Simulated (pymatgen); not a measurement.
# Al₂Cu: X-ray and neutron lines compared

Al₂Cu (space group I4/mmm, No. 139); a = 4.061 Å and c = 5.702 Å (computed by DFT). Both patterns were computed from this one structure by kinematic theory, for Mo Kα₁ radiation (0.7093 Å) and neutrons of 2.0775 Å (nuclear scattering alone). The axis d doesn’t depend on the wavelength, so lines of the same planes stand at the same place.

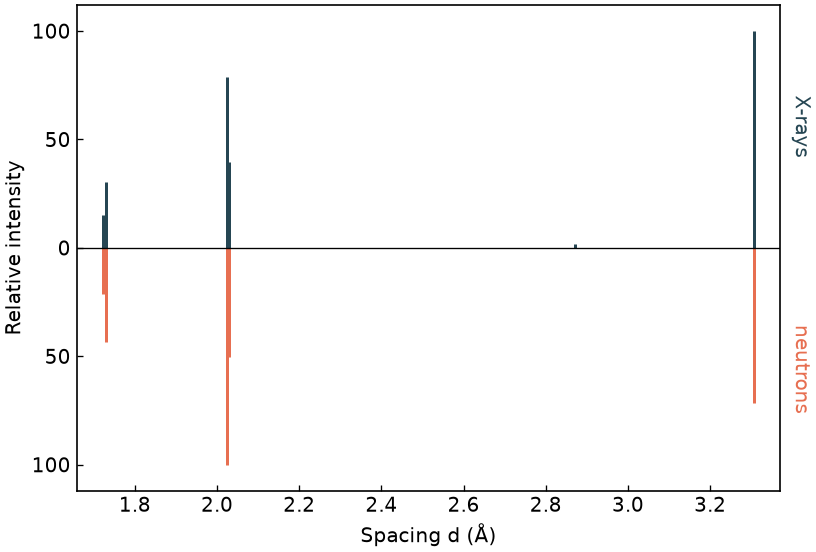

In the range that both cover, (101) (d = 3.308 Å) is the strongest line with X-rays and (112) (d = 2.023 Å) with neutrons. (101) goes from 100 % with X-rays to 71 % with neutrons. X-rays scatter from electrons, so Cu with 29 of them outweighs Al with 13, and the atoms' scattering falls off towards small d. Neutrons scatter from nuclei, without such a fall-off, and with scattering lengths that have nothing to do with the number of electrons: 7.7 fm for Cu and 3.4 fm for Al. The X-ray pattern was computed with B factors of 0.8 to 1.1 Å², the neutron pattern with B factors of 0.6 to 0.8 Å². Both patterns are scaled to their strongest line in the range shown; lines under about 2 % are missing. The run says nothing on whether this crystal structure is the stable one.

Run times and hardware (pymatgen, Al2Cu), all on 1 thread of Arm Neoverse V1, shared host:

| run | wall time |
| --- | --- |
| X-ray powder pattern | 1.3 s |
| neutron powder pattern | 1.3 s |
